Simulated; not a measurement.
Single-point calculation of SiH2IO (charge −1)

SiH2IO, charge −1, computed with RKS PBE-D4/def2-TZVPPD.

The geometry comes from this level: PBE0-D4/def2-TZVPD.

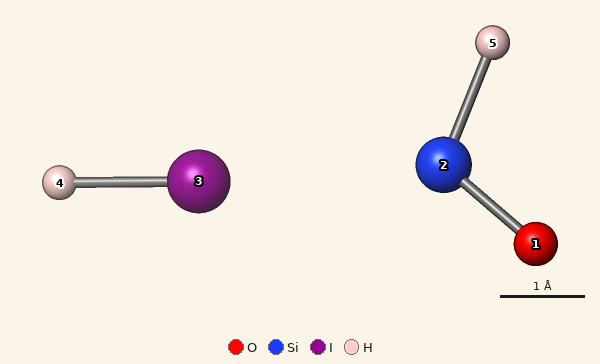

**Figure 1.** The structure (ball-and-stick view, seen at a tilt; atoms are numbered from 1 in the order of the input).

**Input file**
```yaml
crystal:
  periodic: [false, false, false]
  atoms:
    - {symbol: O, position_ang: [-0.300827, -1.516134, -0.411929]}
    - {symbol: Si, position_ang: [0.356330, -0.173412, 0.006788]}
    - {symbol: I, position_ang: [-0.552859, 2.643537, 0.834229]}
    - {symbol: H, position_ang: [-0.973423, 4.271474, 1.315190]}
    - {symbol: H, position_ang: [1.927369, -0.341754, -0.007885]}
basis:
  gaussian: {orbitals: "def2-TZVPPD.json"}
total_charge: -1
hamiltonian: {xc: pbe, dispersion: d4}
```

Command:
```bash
dft run in.yaml --threads 2 --pin off --events-out ev --progress --plain --max-ram 4352MiB
```

**What the program printed**
```
Functional definition: PBE
  name "PBE"
  cite "Perdew, Burke & Ernzerhof, Phys. Rev. Lett. 77, 3865 (1996) doi:10.1103/PhysRevLett.77.3865"
  parent pbe
  parameter kappa = 0.804
  parameter beta = 0.06672455060314922
  exchange = pbe_x(kappa = kappa, mu = beta*pi^2/3)
  correlation = pbe_c(beta = beta)
1021 factors; their error is unknown
mean field evaluation 1: about -18050.7117 eV, gradient 3.9e1 eV
mean field evaluation 2: about -17957.0138 eV, gradient 1.7e2 eV
mean field evaluation 4: about -18053.1110 eV, gradient 2.0e1 eV
mean field evaluation 8: about -18054.1450 eV, gradient 2.0e-1 eV
mean field evaluation 16: about -18054.1222 eV, gradient 4.0e-4 eV
mean field -18054.12221602 eV, -663.4767539152 hartree, gradient 5.8e-5 eV, S^2 0.000000; 0 other end points of the search recorded, 0 dependent functions left out
reference -18054.12227850 eV, -663.4767562112 hartree; 25, 25 occupied and 156, 156 virtual orbitals, 1021 factors
Total energy: -18054.23799460 eV, -663.4810086994 hartree
```

**Summary**

```csv
quantity,value
outcome,converged
total energy,−18054.2380 eV
mean-field energy,−18054.1223 eV
dispersion energy,−0.1157 eV
SCF solution under orbital rotations,stable
hardware,"2 threads of Arm Neoverse V1, 23 GiB of memory available, shared host"
wall time,2.2 s (CPU time 4.3 s)
peak memory,0.19 GiB
```
